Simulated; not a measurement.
# Geometry relaxation, with input and output: SrPb

System: SrPb (Cmcm, 4 atoms in the cell).
Method: DFT PBE, scalar-relativistic, plane waves, PAW, no spin polarisation.

The structure derives from an entry of the Crystallography Open Database. Figures and captions count atoms from 1; the log counts them from 0 in places.

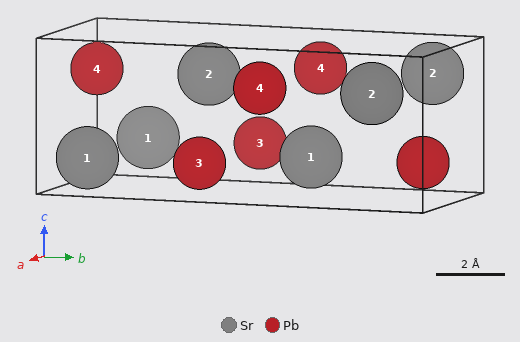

Fig. 1: The starting structure (spheres-only view of the cell 2 times as large as that of the calculation, set on its symmetry axes, seen slightly off an axis; atoms are numbered from 1 in the order of the input).

**Summary**

| quantity | value |
| --- | --- |
| outcome | converged |
| space group (tolerance 0.01 Å) | Cmcm (63) |
| electrons treated | 48 |
| free energy | −30903.4483 eV |
| Fermi energy | 8.065 eV |
| gap on the k-point mesh | none (metallic) |
| pressure | −0.08 GPa |
| final volume | 151.30 Å³ |
| largest force (length of the vector) at the end | 0.033 eV/Å |
| final cell | a = 6.659 Å, b = 6.659 Å, c = 4.862 Å, α = 90.00°, β = 90.00°, γ = 135.43° |
| hardware | 2 threads of Arm Neoverse V1, 24 GiB of memory available, shared host |
| wall time | 13 s (CPU time 26 s) |
| peak memory | 0.44 GiB |

**Notes**

Spin–orbit coupling is left out, which matters for Pb.

**The input**
```yaml
crystal:
  lattice:
    - [2.509, -6.115, 0.0]
    - [2.509, 6.115, 0.0]
    - [0.0, 0.0, 4.648]
  atoms:
    - { symbol: Sr, position: [0.868, 0.132, 0.25] }
    - { symbol: Sr, position: [0.132, 0.868, 0.75] }
    - { symbol: Pb, position: [0.578, 0.422, 0.25] }
    - { symbol: Pb, position: [0.422, 0.578, 0.75] }
basis:
  ecutwfc: 420
kpoints:
  mp_grid: { grid: [4, 4, 4] }
hamiltonian:
  xc: pbe
scf:
  occupations: { method: gaussian, width: 0.1 }
output:
  forces: true
  stress: true
  eigenvalues: true
relax:
  adjacent_minimum: "off"
  f_tol: 0.05
  max_steps: 70
  cell: { stress_tol: 0.5 }
```

Launch command:
```bash
dft run input.yaml --threads 2 --pin off --max-ram 5120MiB --backend cpu --events-out ev --progress --plain --runs-dir out
```

**Log**
```
Engine: dft, aarch64-unknown-linux-gnu
Pseudopotentials: kind: paw
Pseudopotential: Sr, paw, valence charge 10, recommended cutoff 420 eV (normal), Sr.paw
Pseudopotential: Pb, paw, valence charge 14, recommended cutoff 420 eV (normal), Pb.paw
Functional definition: PBE
  parameter kappa = 0.804
  parameter beta = 0.06672455060314922
  exchange = pbe_x(kappa = kappa, mu = beta*pi^2/3)
  correlation = pbe_c(beta = beta)
Crystal: 4 atoms, lattice volume = 142.624 Å³
Basis set: ecut = 420 eV, 2787 PW (Γ), exchange–correlation on 90×90×64 points (8 copies of the dense FFT grid, shifted against one another)
Bands: 29, of which v1, the nominal top of the filled ones, is band 24 counted from 1 (23 counted from 0)
Symmetry: 8 space group operations
Space group: Cmcm (ITA 63), of the structure as read, at distance tolerance 5.2e-5 Å
k-points: 21 of 64
Non-local potential: Sr, projectors of the file, l = 0: 3, l = 1: 2, l = 2: 2
Non-local potential: Pb, projectors of the file, l = 0: 2, l = 1: 2, l = 2: 2, l = 3: 2
PAW form: soft (Blöchl's): semilocal exchange-correlation on the pseudo side does not see the compensation charge
PAW one-centre angular grid: Sr, 110 points (default); XC on 64 Gauss nodes
PAW one-centre angular grid: Pb, 590 points (default); XC on 64 Gauss nodes
Initial density: superposition of atomic densities (neutral atoms: chi_scale 0, normalization atom), corrected by the library's trained network
Initial wavefunctions: pseudopotential atomic-orbital guess
Functional: x = pbe(κ = 0.804, μ = 0.2195149727645171), c = pbe(β = 0.06672455060314922)
SCF iter   1: F=—  HF=-30903.339993 eV  |F-HF|=—  |Δ(HF+E_count)|=         —  Δρ=1.50e-3  dr2=6.55e-3  ethr=1.77e-3  ⟨swp⟩=10.8  Hψ=3770  notcnv=0
preconditioner: auto → Kerker (q_TF=auto, 2.275 Å⁻¹)  [metal: Δε(μ)=0.053 eV  Ē_g=15.363 eV  σ=0.100 eV  W_gap=0.28  n_scr=26 (ndim 8)  ℏωp=20.6 eV  f_vac=0.000  D(μ)=1.37/eV (n_scr^D=2)]
SCF iter   2: F=—  HF=-30903.340010 eV  |F-HF|=—  |Δ(HF+E_count)|=   1.68e-5  Δρ=1.02e-3  dr2=3.54e-3  ethr=1.36e-5  ⟨swp⟩=2.1  Hψ=1160  notcnv=0
SCF iter   3: F=—  HF=-30903.339497 eV  |F-HF|=—  |Δ(HF+E_count)|=   5.13e-4  Δρ=2.14e-4  dr2=1.18e-4  ethr=7.37e-6  ⟨swp⟩=2.1  Hψ=781  notcnv=0
SCF iter   4: F=—  HF=-30903.339489 eV  |F-HF|=—  |Δ(HF+E_count)|=   7.32e-6  Δρ=9.80e-5  dr2=2.88e-5  ethr=2.45e-7  ⟨swp⟩=2.7  Hψ=1035  notcnv=0
SCF iter   5: F=—  HF=-30903.339487 eV  |F-HF|=—  |Δ(HF+E_count)|=   2.49e-6  Δρ=3.43e-5  dr2=4.72e-6  ethr=6.00e-8  ⟨swp⟩=2.0  Hψ=728  notcnv=0
SCF iter   6: F=—  HF=-30903.339486 eV  |F-HF|=—  |Δ(HF+E_count)|=   5.59e-7  Δρ=1.08e-5  dr2=2.28e-7  ethr=9.84e-9  ⟨swp⟩=2.8  Hψ=1086  notcnv=0
SCF iter   7: F=-30903.339486 eV  HF=-30903.339486 eV  |F-HF|=1.54e-9  |Δ(HF+E_count)|=   3.29e-8  Δρ=2.76e-6  dr2=1.01e-8  ethr=2.08e-10  ⟨swp⟩=9.0  Hψ=3087  notcnv=0
SCF 1 converged in 7 iterations: F = -30903.339486 eV  dr2 = 1.01e-8
  greatest PAW one-centre occupation: 0.987 electrons in one spin orbital (limit 2), on the Sr atom at site 1 (counted from 0), in its partial waves of l = 0
relax step   1: F+E_penalty+E_count = -30903.33948619 eV  Δ(F+E_penalty+E_count) = +0.000e0 eV  max|allowed force component| = 6.428e-1 eV/Å  Δτ_max = 0.0000 Å  P = +2.291 GPa  Ω = 142.624 Å³  (7 SCF iters, dr2 threshold 1.00e-7 eV, accepted)
Crystal: 4 atoms, lattice volume = 150.874 Å³
Basis set: ecut = 420 eV, 2949 PW (Γ), exchange–correlation on 90×90×64 points (8 copies of the dense FFT grid, shifted against one another)
Initial density: handed on by an earlier stage of this run
Initial wavefunctions: those handed on with the density
iter 1 solved again at ethr=1.98e-4 eV; its pass at ethr=3.10e-3 eV (dr2=9.52e-2 eV) is discarded
SCF iter   1: F=—  HF=-30903.461009 eV  |F-HF|=—  |Δ(HF+E_count)|=         —  Δρ=5.63e-3  dr2=9.55e-2  ethr=1.98e-4  ⟨swp⟩=1.1  Hψ=4120  notcnv=0
preconditioner: auto → Kerker (q_TF=auto, 2.254 Å⁻¹)  [metal: Δε(μ)=0.095 eV  Ē_g=15.337 eV  σ=0.100 eV  W_gap=0.42  n_scr=26 (ndim 8)  ℏωp=20.1 eV  f_vac=0.000  D(μ)=1.80/eV (n_scr^D=8)]
SCF iter   2: F=—  HF=-30903.443919 eV  |F-HF|=—  |Δ(HF+E_count)|=   1.71e-2  Δρ=3.29e-3  dr2=3.33e-2  ethr=1.98e-4  ⟨swp⟩=1.2  Hψ=616  notcnv=0
SCF iter   3: F=—  HF=-30903.435269 eV  |F-HF|=—  |Δ(HF+E_count)|=   8.65e-3  Δρ=5.03e-4  dr2=7.75e-4  ethr=6.94e-5  ⟨swp⟩=2.1  Hψ=923  notcnv=0
SCF iter   4: F=—  HF=-30903.435245 eV  |F-HF|=—  |Δ(HF+E_count)|=   2.41e-5  Δρ=1.97e-4  dr2=1.43e-4  ethr=1.61e-6  ⟨swp⟩=2.1  Hψ=892  notcnv=0
SCF iter   5: F=—  HF=-30903.435271 eV  |F-HF|=—  |Δ(HF+E_count)|=   2.58e-5  Δρ=5.74e-5  dr2=1.62e-5  ethr=2.98e-7  ⟨swp⟩=2.1  Hψ=740  notcnv=0
SCF iter   6: F=—  HF=-30903.435271 eV  |F-HF|=—  |Δ(HF+E_count)|=   2.54e-7  Δρ=1.90e-5  dr2=1.46e-6  ethr=3.38e-8  ⟨swp⟩=2.6  Hψ=926  notcnv=0
SCF iter   7: F=-30903.435271 eV  HF=-30903.435271 eV  |F-HF|=1.85e-8  |Δ(HF+E_count)|=   4.70e-8  Δρ=6.10e-6  dr2=1.02e-7  ethr=8.33e-10  ⟨swp⟩=8.3  Hψ=3081  notcnv=0
SCF 2 converged in 7 iterations: F = -30903.435271 eV  dr2 = 1.02e-7
relax step   2: F+E_penalty+E_count = -30903.43527070 eV  Δ(F+E_penalty+E_count) = -9.578e-2 eV  max|allowed force component| = 2.557e-1 eV/Å  Δτ_max = 0.0977 Å  P = -0.083 GPa  Ω = 150.874 Å³  energy of the carried Pulay correction = -5.115e-4 eV  (7 SCF iters, dr2 threshold 4.00e-7 eV, accepted)
Crystal: 4 atoms, lattice volume = 151.302 Å³
Basis set: ecut = 420 eV, 2957 PW (Γ), exchange–correlation on 90×90×64 points (8 copies of the dense FFT grid, shifted against one another)
iter 1 solved again at ethr=2.64e-5 eV; its pass at ethr=3.10e-3 eV (dr2=1.27e-2 eV) is discarded
SCF iter   1: F=—  HF=-30903.452029 eV  |F-HF|=—  |Δ(HF+E_count)|=         —  Δρ=2.14e-3  dr2=1.58e-2  ethr=2.64e-5  ⟨swp⟩=2.4  Hψ=3599  notcnv=0
preconditioner: auto → Kerker (q_TF=auto, 2.253 Å⁻¹)  [metal: Δε(μ)=0.096 eV  Ē_g=15.296 eV  σ=0.100 eV  W_gap=0.42  n_scr=26 (ndim 8)  ℏωp=20.0 eV  f_vac=0.000  D(μ)=1.81/eV (n_scr^D=8)]
SCF iter   2: F=—  HF=-30903.449232 eV  |F-HF|=—  |Δ(HF+E_count)|=   2.80e-3  Δρ=1.21e-3  dr2=5.47e-3  ethr=2.64e-5  ⟨swp⟩=2.3  Hψ=925  notcnv=0
SCF iter   3: F=—  HF=-30903.447761 eV  |F-HF|=—  |Δ(HF+E_count)|=   1.47e-3  Δρ=1.74e-4  dr2=1.38e-4  ethr=1.14e-5  ⟨swp⟩=2.5  Hψ=983  notcnv=0
SCF iter   4: F=—  HF=-30903.447772 eV  |F-HF|=—  |Δ(HF+E_count)|=   1.09e-5  Δρ=5.76e-5  dr2=6.18e-6  ethr=2.88e-7  ⟨swp⟩=2.0  Hψ=897  notcnv=0
SCF iter   5: F=—  HF=-30903.447772 eV  |F-HF|=—  |Δ(HF+E_count)|=   9.52e-8  Δρ=1.62e-5  dr2=8.92e-7  ethr=1.29e-8  ⟨swp⟩=2.2  Hψ=1089  notcnv=0
SCF iter   6: F=-30903.447772 eV  HF=-30903.447772 eV  |F-HF|=4.16e-9  |Δ(HF+E_count)|=   4.80e-8  Δρ=3.86e-6  dr2=4.99e-8  ethr=8.33e-10  ⟨swp⟩=8.1  Hψ=3010  notcnv=0
SCF 3 converged in 6 iterations: F = -30903.447772 eV  dr2 = 4.99e-8
relax step   3: F+E_penalty+E_count = -30903.44777218 eV  Δ(F+E_penalty+E_count) = -1.250e-2 eV  max|allowed force component| = 3.345e-2 eV/Å  Δτ_max = 0.0392 Å  P = -0.084 GPa  Ω = 151.302 Å³  energy of the carried Pulay correction = -5.373e-4 eV  (6 SCF iters, dr2 threshold 4.00e-7 eV, accepted)
Basis set: ecut = 420 eV, 2957 PW (Γ), exchange–correlation on 90×90×72 points (8 copies of the dense FFT grid, shifted against one another)
Initial wavefunctions: pseudopotential atomic-orbital guess (no wavefunctions were taken with the density)
iter 1 solved again at ethr=1.53e-7 eV; its pass at ethr=3.10e-3 eV (dr2=7.33e-5 eV) is discarded
SCF iter   1: F=—  HF=-30903.448241 eV  |F-HF|=—  |Δ(HF+E_count)|=         —  Δρ=5.85e-5  dr2=9.47e-7  ethr=1.53e-7  ⟨swp⟩=4.0  Hψ=5710  notcnv=0
preconditioner: auto → Kerker (q_TF=auto, 2.253 Å⁻¹)  [metal: Δε(μ)=0.118 eV  Ē_g=15.294 eV  σ=0.100 eV  W_gap=0.49  n_scr=26 (ndim 8)  ℏωp=20.0 eV  f_vac=0.000  D(μ)=1.74/eV (n_scr^D=8)]
SCF iter   2: F=—  HF=-30903.448307 eV  |F-HF|=—  |Δ(HF+E_count)|=   6.55e-5  Δρ=2.98e-5  dr2=2.30e-7  ethr=1.97e-9  ⟨swp⟩=2.0  Hψ=1008  notcnv=0
SCF iter   3: F=—  HF=-30903.448309 eV  |F-HF|=—  |Δ(HF+E_count)|=   2.40e-6  Δρ=4.42e-6  dr2=1.87e-8  ethr=4.80e-10  ⟨swp⟩=2.0  Hψ=930  notcnv=0
SCF iter   4: F=-30903.448309 eV  HF=-30903.448309 eV  |F-HF|=1.24e-9  |Δ(HF+E_count)|=   2.90e-8  Δρ=7.76e-7  dr2=3.70e-9  ethr=8.33e-12  ⟨swp⟩=8.3  Hψ=3008  notcnv=0
SCF 4 converged in 4 iterations: F = -30903.448309 eV  dr2 = 3.70e-9
relax step   4: F+E_penalty+E_count = -30903.44830902 eV  Δ(F+E_penalty+E_count) = -5.368e-4 eV  max|allowed force component| = 3.346e-2 eV/Å  Δτ_max = 0.0000 Å  P = -0.084 GPa  Ω = 151.302 Å³  stress off target by 1.27e-1 GPa  SCF on the basis re-selected at this cell (its energy is not comparable with the rows above)  (4 SCF iters)
```

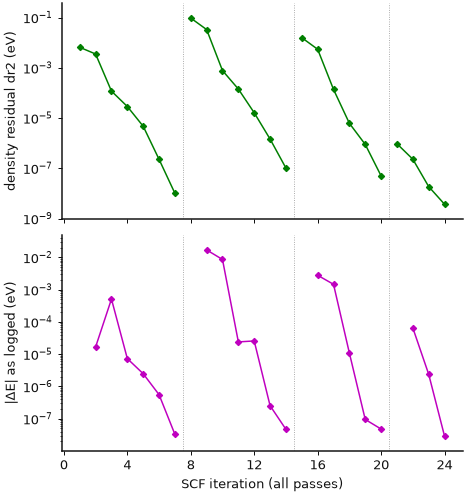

Fig. 2: Convergence of the self-consistent field: density residual dr2 and size of the energy change against the SCF iteration. The dotted lines part the SCF passes of the relaxation: geometry steps, rejected trials and re-solves on a re-selected basis. The passes take 7, 7, 6 and 4 iterations.

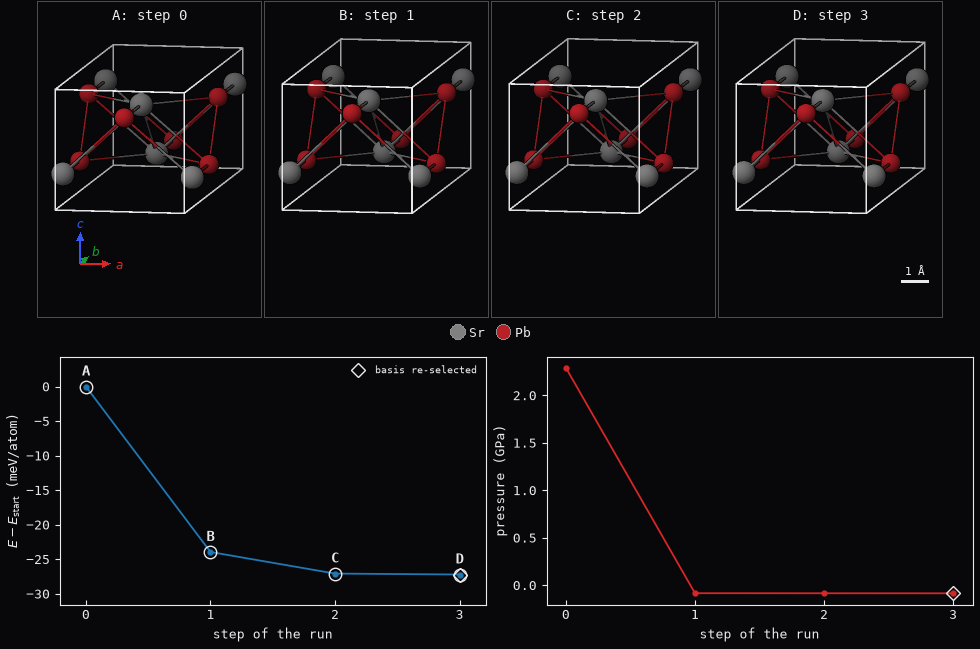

Fig. 3: Frames of the relaxation (ball-and-stick view of the cell 2 times as large as that of the calculation, set on its symmetry axes, seen slightly off an axis) above the curves, on which the letters mark them (the first geometry is step 0 here and step 1 in the log).

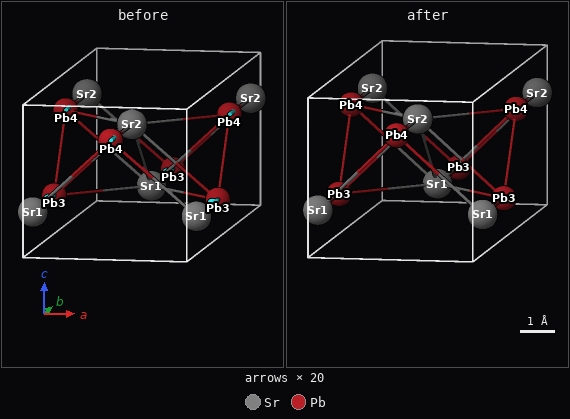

Fig. 4: Before (left) and after (right) the relaxation, at one scale (ball-and-stick view of the cell 2 times as large as that of the calculation, set on its symmetry axes, seen slightly off an axis). The teal arrows give the displacements (without the part carried along by the change of the cell), magnified 20 times. Over 2 geometry steps the energy falls by 27.1 meV per atom. Largest force component: 0.64 eV/Å at the start, 0.033 eV/Å at the end. Pressure: 2.29 GPa at the start and −0.08 GPa at the end. The largest moves relative to the cell, 0.059 Å, are those of Pb3 and Pb4. By element the largest moves are Pb 0.059 Å, Sr 0.001 Å. Cell: a 5.018 → 5.050 Å (+0.6 %), b 12.230 → 12.324 Å (+0.8 %), c 4.648 → 4.862 Å (+4.6 %). Volume +6.1 %. Among the contacts that change: Pb3–Pb4 3.007 → 3.174 Å, Sr1–Sr2 3.978 → 4.063 Å, Sr1–Pb4 3.483 → 3.557 Å, Sr1–Pb3 3.590 → 3.659 Å. The space group stays Cmcm (No. 63). A last SCF at the same geometry on a re-selected plane-wave basis shifts the energy by −0.1 meV per atom. (Atoms are counted from 1 in the order of the input.)

```
basis re-selected at this cell: Δ(F+E_penalty+E_count) = -5.368e-4 eV, ΔP = -0.000 GPa vs the last step (what re-selecting the basis moved, of the pressure what is left beyond the Pulay correction that the steps carried, after the strain that the cell walked since its last selection, with what the two solves' SCF thresholds leave and, on support functions, any second-order correction that the steps lacked; it is no measure of the basis error at this ecutwfc). The dense FFT grid was sized anew with the basis: this SCF ran on 45×45×36 points, the steps before it on 45×45×32, so part of this shift can come from that change (see relax.cell in the input reference). This SCF's stress stands 1.27e-1 GPa from its target on what of the cell is left free (relax.cell.stress_tol is 5.00e-1 GPa) and its largest allowed force component is 3.35e-2 eV/Å (relax.f_tol is 5.00e-2 eV/Å): within both
SCF converged after 4 iterations
Free energy (F): -30903.448309 eV
Harris-Foulkes:  -30903.448309 eV  (|F-HF|=1.24e-9)
Internal energy: -30903.439607 eV  (E = F + TS)
E sigma→0 (E₀):  -30903.443958 eV
Entropy (-TS):   -0.008702 eV (-2.176 meV/atom)
Fermi energy:    8.064570 eV
--- Per-component energies (eV) ---
  E_band       = -352.672251
  E_kinetic    = 1070.107112
  E_local      = -3986.215706  (includes V_loc(G=0)·N_el)
  E_nonlocal   = 1102.350073
  E_hartree    = 1404.295963
  E_xc         = -785.766022
  E_vxc        = -586.463642  (∫ρ·V_xc dr)
  E_paw        = -26206.345790  (= ΣΔE_a)
  E_vpaw       = -761.042769  (= ΣTr[D̂ρ^β])
  E_aug_tail   = 0.000095  (compensation charges beyond the density's cutoff)
  E_ewald      = -3501.865331
  E_smearing   = -0.008702  (= −TS)
  E_closure    = -0.000000  (closes the sum)
  Σ components = -30903.448309   (vs F -30903.448309, Δ=0.00e0)
--- Forces (eV/Å), atoms counted from 1 ---
  atom   1  Sr     0.00000000     0.00398478     0.00000000
  atom   2  Sr     0.00000000    -0.00398478     0.00000000
  atom   3  Pb     0.00000000     0.03346026     0.00000000
  atom   4  Pb     0.00000000    -0.03346026     0.00000000
  max |Σ_I F_I| component: 0.00e0 eV/Å
--- Stress (GPa, compression-positive) ---
       -0.013773       0.000000       0.000000
        0.000000      -0.126975       0.000000
        0.000000       0.000000      -0.112500
  P = ⅓ Tr σ = -0.0844 GPa (-0.844 kbar)
--- Band table (eV; the first three rows and the last of 21) ---
  k-point 0: bands = ["-28.0687", "-28.0554", "-10.1819", "-10.0958", "-10.0804", "-10.0799", "-10.0275", "-10.0037", "-8.7830", "-8.6782", "-8.5803", "-8.5712", "-8.5184", "-8.4571", "-8.4525", "-8.4273", "-8.3891", "-8.3572", "-1.6678", "0.9886", "6.1451", "7.0202", "7.0550", "8.1169", "8.8300", "9.1097", "9.9264", "10.0469", "10.6451"]
  k-point 1: bands = ["-28.0663", "-28.0569", "-10.1626", "-10.1029", "-10.0973", "-10.0915", "-10.0411", "-10.0318", "-8.7587", "-8.6305", "-8.5997", "-8.5553", "-8.5279", "-8.4755", "-8.4379", "-8.4330", "-8.3864", "-8.3684", "-1.2849", "0.6930", "5.7395", "6.4556", "7.0581", "8.0895", "8.1100", "9.0453", "9.4172", "9.9170", "10.7773"]
  k-point 2: bands = ["-28.0612", "-28.0612", "-10.1250", "-10.1250", "-10.1062", "-10.1062", "-10.0610", "-10.0610", "-8.6822", "-8.6822", "-8.5402", "-8.5402", "-8.5309", "-8.5309", "-8.4318", "-8.4318", "-8.3813", "-8.3813", "-0.2924", "-0.2924", "5.9364", "5.9364", "7.3255", "7.3255", "7.8333", "7.8333", "10.2037", "10.2037", "11.8438"]
  k-point 20: bands = ["-28.0612", "-28.0612", "-10.1690", "-10.1690", "-10.1030", "-10.1030", "-10.0253", "-10.0253", "-8.6813", "-8.6813", "-8.5380", "-8.5380", "-8.5328", "-8.5328", "-8.4301", "-8.4301", "-8.3830", "-8.3830", "-0.1683", "-0.1683", "4.9871", "4.9871", "7.5721", "7.5721", "9.1277", "9.1277", "10.8474", "10.8474", "10.9413"]
--- Relaxed structure (3 steps of the walk, 3 accepted, 1 SCFs on fresh bases) ---
  F+E_penalty+E_count = -30903.44830902 eV   max|allowed force component| = 3.346e-2 eV/Å   (the final SCF, on the basis selected at the relaxed cell)
  cell:  # Å, volume = 151.3022 Å³
    - [2.5250799656906877, -6.161968041247602, 0.0]
    - [2.5250799656906877, 6.161968041247602, 0.0]
    - [0.0, 0.0, 4.8620643708888425]
  atoms:
    - { symbol: Sr, position: [0.8679104297686537, 0.13208957023134626, 0.25] }
    - { symbol: Sr, position: [0.13208957023134626, 0.8679104297686537, 0.75] }
    - { symbol: Pb, position: [0.5827836642672736, 0.41721633573272626, 0.25] }
    - { symbol: Pb, position: [0.41721633573272626, 0.5827836642672736, 0.75] }
```

**Trajectory as extended XYZ (Å, eV, eV/Å), 4 frames, from step=1 to step=4**
```
4
Lattice="2.5090 -6.1150 0.0000 2.5090 6.1150 0.0000 0.0000 0.0000 4.6480" Properties=species:S:1:pos:R:3:forces:R:3 step=1 energy=-30903.33949 pressure_GPa=2.29
Sr    2.5090   -4.5006    1.1620    0.0000   0.1624   0.0000
Sr    2.5090    4.5006    3.4860    0.0000  -0.1624   0.0000
Pb    2.5090   -0.9539    1.1620    0.0000  -0.6428   0.0000
Pb    2.5090    0.9539    3.4860    0.0000   0.6428   0.0000
4
Lattice="2.5196 -6.1741 0.0000 2.5196 6.1741 0.0000 0.0000 0.0000 4.8493" Properties=species:S:1:pos:R:3:forces:R:3 step=2 energy=-30903.43527 pressure_GPa=-0.08
Sr    2.5196   -4.5627    1.2123    0.0000   0.0293   0.0000
Sr    2.5196    4.5627    3.6370    0.0000  -0.0293   0.0000
Pb    2.5196   -1.0618    1.2123    0.0000   0.2557   0.0000
Pb    2.5196    1.0618    3.6370    0.0000  -0.2557   0.0000
4
Lattice="2.5251 -6.1620 0.0000 2.5251 6.1620 0.0000 0.0000 0.0000 4.8621" Properties=species:S:1:pos:R:3:forces:R:3 step=3 energy=-30903.44777 pressure_GPa=-0.08
Sr    2.5251   -4.5341    1.2155    0.0000   0.0041   0.0000
Sr    2.5251    4.5341    3.6465    0.0000  -0.0041   0.0000
Pb    2.5251   -1.0202    1.2155    0.0000   0.0334   0.0000
Pb    2.5251    1.0202    3.6465    0.0000  -0.0334   0.0000
4
Lattice="2.5251 -6.1620 0.0000 2.5251 6.1620 0.0000 0.0000 0.0000 4.8621" Properties=species:S:1:pos:R:3:forces:R:3 step=4 energy=-30903.44831 pressure_GPa=-0.08
Sr    2.5251   -4.5341    1.2155    0.0000   0.0040   0.0000
Sr    2.5251    4.5341    3.6465    0.0000  -0.0040   0.0000
Pb    2.5251   -1.0202    1.2155    0.0000   0.0335   0.0000
Pb    2.5251    1.0202    3.6465    0.0000  -0.0335   0.0000
```
